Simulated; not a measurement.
# Structure: MnS₂ monolayer

MnS₂ monolayer; a = 3.362 Å in the plane. The atoms were relaxed with PBEsol+U.

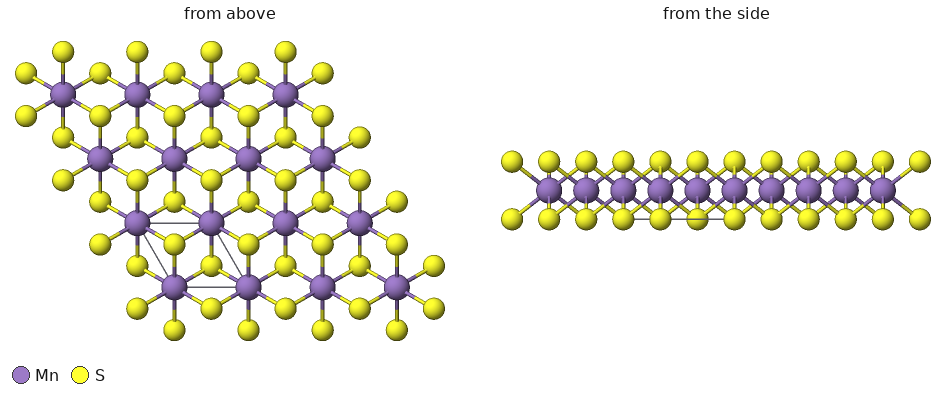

From bottom to top the planes hold S, Mn, S, and the layer measures 2.61 Å from the lowest to the highest nuclei. Each Mn has six S neighbours, 2.34 Å away, at the corners of an octahedron. Seen from above, the upper and lower neighbours of Mn show at different places, turned by about 60°, which tells the octahedron from a prism.

Measured cost: 3.2 s on 4 threads of Arm Neoverse V1, shared host (relaxation of atoms, PBEsol+U, spin-polarised, MnS2, 3 atoms, k-mesh 10×10×1, cutoff 420 eV).
